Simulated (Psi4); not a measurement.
# NO2 (nitrogen dioxide) at U-wB97X/cc-pVTZ

Aim: the vertical doublet–quartet gap of NO2 (nitrogen dioxide) at U-wB97X/cc-pVTZ, from 2 runs. 

Program for the calculation: Psi4 1.11.

4 further runs of the same task are left out: 4 that didn't finish.

**The experiment to reproduce.**

From NIST CCCBDB, for the gas: dipole moment 0.32 D.

The results are compared with them further down.

## Step 1: The structure to begin with

The species is NO2 (3 atoms), meant as a doublet with charge 0. As SMILES, `[O]N=O`. The shape is that of a PBE0-D4/def2-TZVP optimisation.

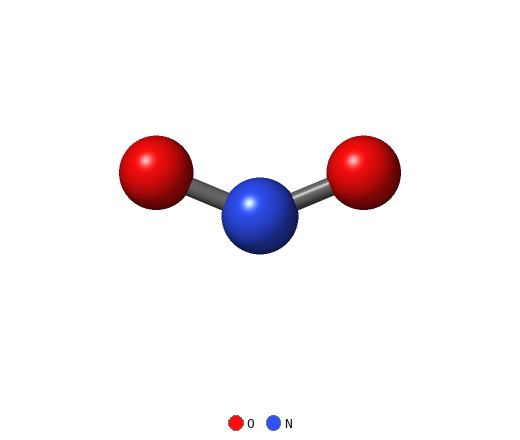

The structure, seen from a chosen angle (oxygen red, nitrogen blue).

## Step 2: Energy and forces at U-wB97X/cc-pVTZ

job.inp reads:

```
memory 2200 MB

molecule molecule1 {
  0 2
  O
  N 1 r2
  O 2 r3 1 a3

  r2 = 1.182713
  r3 = 1.182717
  a3 = 134.7938
  symmetry c1
}

set reference uks
set puream true
set e_convergence 1e-09
set d_convergence 1e-08
set scf_type pk
set dft_radial_points 99
set dft_spherical_points 590
set maxiter 100

e_tot, wfn = gradient('wb97x/cc-pVTZ', return_wfn=True)
oeprop(wfn, 'DIPOLE', 'WIBERG_LOWDIN_INDICES', 'MAYER_INDICES', title='WB97X')
print_variables()
```

The run is started by

```console
$ psi4 -i job.inp -o job.out -n 1
```

job.out:

```text
[...]
  Running in c1 symmetry.
[...]
  Nuclear repulsion =   65.620561215286727
[...]
  Multiplicity = 2
[...]
  Nalpha       = 12
  Nbeta        = 11
[...]
    Number of basis functions: 90
[...]
   @UKS iter   1:  -205.00483388573576   -2.97884e-01   6.05557e-03 ADIIS/DIIS
[...]
   @UKS iter  13:  -205.10089162861999   -4.00746e-12   5.03557e-09 DIIS
[...]
   @S^2 Observed:                7.541350037E-01
[...]
    Orbital Energies [Eh]
    ---------------------
    Alpha Occupied:
       1A    -19.306304     2A    -19.306284     3A    -14.646010
       4A     -1.426471     5A     -1.274135     6A     -0.797853
       7A     -0.704658     8A     -0.696482     9A     -0.690841
      10A     -0.494629    11A     -0.483607    12A     -0.389612
    Alpha Virtual:
      13A      0.014416    14A      0.304612    15A      0.395200
      16A      0.493123    17A      0.502782    18A      0.504220
      19A      0.585561    20A      0.647054    21A      0.690870
      22A      0.693357    23A      0.722816    24A      0.758391
      25A      0.761224    26A      1.017098    27A      1.017961
[...]
  @UKS Final Energy:  -205.10089162861999
   => Energetics <=
    Nuclear Repulsion Energy =             65.6205612152867275
    One-Electron Energy =                -410.0771584080865750
    Two-Electron Energy =                 156.5667647154949691
    DFT Exchange-Correlation Energy =     -17.2110591513151192
    Empirical Dispersion Energy =           0.0000000000000000
    VV10 Nonlocal Energy =                  0.0000000000000000
    Total Energy =                       -205.1008916286199906
[...]
  -Total Gradient:
     Atom            X                  Y                   Z
    ------   -----------------  -----------------  -----------------
       1       -0.000847793521    -0.000610136910    -0.000000000000
       2        0.001874705362     0.000785474456    -0.000000000000
       3       -0.001026757230    -0.000175271686     0.000000000000
[...]
 Multipole Moments:
 ------------------------------------------------------------------------------------
     Multipole            Electronic (a.u.)      Nuclear  (a.u.)        Total (a.u.)
 ------------------------------------------------------------------------------------
 L = 1.  Multiply by 2.5417464519 to convert [e a0] to [Debye]
 Dipole X            :         -0.1375989            0.0020756           -0.1355232
 Dipole Y            :         -0.0572762            0.0008641           -0.0564121
 Dipole Z            :          0.0000000            0.0000000            0.0000000
 Magnitude           :                                                    0.1467953
[...]
```

Wall time 32 s (1 thread of Intel Xeon Platinum 8259CL at 2.50GHz (Skylake/Cascade Lake), shared host); peak memory 0.81 GiB.

## Step 3: The quartet: a single-point energy at U-wB97X/cc-pVTZ

input.json reads:

```json
{
 "schema_name": "qcschema_input",
 "schema_version": 1,
 "molecule": {
  "schema_name": "qcschema_molecule",
  "schema_version": 2,
  "symbols": ["O", "N", "O"],
  "geometry": [0.39638895, -2.04504271, 0.00117163, -0.50166559, -0.0172154, -0.27569214, 0.10523885, 2.06225812, 0.27452051],
  "molecular_charge": 0,
  "molecular_multiplicity": 4,
  "fix_symmetry": "c1"
 },
 "driver": "energy",
 "model": {
  "method": "wb97x",
  "basis": "cc-pVTZ"
 },
 "keywords": {
  "reference": "uks",
  "puream": true,
  "e_convergence": 1e-09,
  "d_convergence": 1e-08,
  "scf_type": "pk",
  "dft_radial_points": 99,
  "dft_spherical_points": 590,
  "maxiter": 100
 }
}
```

The run is started by

```console
$ psi4 --qcschema input.json -n 1 --memory 2200MB
```

stdout:

```text
[...]
  Running in c1 symmetry.
[...]
  Nuclear repulsion =   65.620562330016966
[...]
  Multiplicity = 4
[...]
  Nalpha       = 13
  Nbeta        = 10
[...]
    Number of basis functions: 90
[...]
   @UKS iter   1:  -204.89854858246989   -1.91598e-01   3.39943e-03 DIIS/ADIIS
[...]
   @UKS iter  13:  -204.93640026260755   -1.58877e-11   4.64333e-09 DIIS
[...]
   @S^2 Observed:                3.762113952E+00
[...]
    Orbital Energies [Eh]
    ---------------------
    Alpha Occupied:
       1A    -19.332516     2A    -19.332514     3A    -14.538256
       4A     -1.434240     5A     -1.294644     6A     -0.816328
       7A     -0.723147     8A     -0.706858     9A     -0.706117
      10A     -0.560008    11A     -0.538874    12A     -0.399136
      13A     -0.281471
    Alpha Virtual:
      14A      0.294870    15A      0.394971    16A      0.492381
      17A      0.515821    18A      0.520867    19A      0.596173
      20A      0.633939    21A      0.687164    22A      0.689674
      23A      0.718272    24A      0.746656    25A      0.751164
[...]
  @UKS Final Energy:  -204.93640026260755
   => Energetics <=
    Nuclear Repulsion Energy =             65.6205623300169663
    One-Electron Energy =                -410.0439728262031167
    Two-Electron Energy =                 156.7632015511768202
    DFT Exchange-Correlation Energy =     -17.2761913175982436
    Empirical Dispersion Energy =           0.0000000000000000
    VV10 Nonlocal Energy =                  0.0000000000000000
    Total Energy =                       -204.9364002626075489
[...]
 Multipole Moments:
 ------------------------------------------------------------------------------------
     Multipole            Electronic (a.u.)      Nuclear  (a.u.)        Total (a.u.)
 ------------------------------------------------------------------------------------
 L = 1.  Multiply by 2.5417464519 to convert [e a0] to [Debye]
 Dipole X            :         -0.0208571            0.0022473           -0.0186097
 Dipole Y            :         -0.0006257            0.0000679           -0.0005579
 Dipole Z            :          0.0000000           -0.0000000            0.0000000
 Magnitude           :                                                    0.0186181
[...]
```

The result, in JSON:

```text
{
 "driver": "energy",
 "model": {
  "method": "wb97x",
  "basis": "cc-pVTZ"
 },
 "success": true,
 "return_result": -204.93640026260755,
 "properties": {
  "calcinfo_nbasis": 90,
  "calcinfo_nmo": 90,
  "calcinfo_nalpha": 13,
  "calcinfo_nbeta": 10,
  "calcinfo_natom": 3,
  "nuclear_repulsion_energy": 65.62056233001697,
  "return_energy": -204.93640026260755,
  "scf_one_electron_energy": -410.0439728262031,
  "scf_two_electron_energy": 156.76320155117682,
  "scf_xc_energy": -17.276191317598244,
  "scf_dipole_moment": [-0.018609741879012764, -0.0005578665199434049, 3.646093270990908e-15],
  "scf_total_energy": -204.93640026260755,
  "scf_iterations": 13
 }
}
```

It took 19 s on 1 thread of Intel Xeon Platinum 8259CL at 2.50GHz (Skylake/Cascade Lake), shared host; peak memory 0.8 GiB.

## Step 4: What came out

At U-wB97X/cc-pVTZ:

| quantity | value |
| --- | --- |
| doublet: total energy | -205.10089 Eh |
| doublet: dipole moment | 0.37 D |
| doublet: HOMO energy (highest over α and β) | -10.60 eV |
| doublet: LUMO energy (lowest over α and β) | -1.21 eV |
| doublet: ⟨S²⟩ | 0.754 |
| doublet: largest force on an atom | 0.105 eV/Å |
| quartet: total energy | -204.93640 Eh |
| quartet: dipole moment | 0.05 D |
| quartet: HOMO energy (highest over α and β) | -7.66 eV |
| quartet: LUMO energy (lowest over α and β) | -4.01 eV |
| quartet: ⟨S²⟩ | 3.762 |
| vertical energy of the quartet above the doublet | 4.476 eV |

**Reading.** At this shape the quartet lies 4.48 eV (432 kJ/mol) above the doublet. The measured dipole moment is 0.32 D (NIST CCCBDB); the computed value is 0.05 D (17 %) too high.
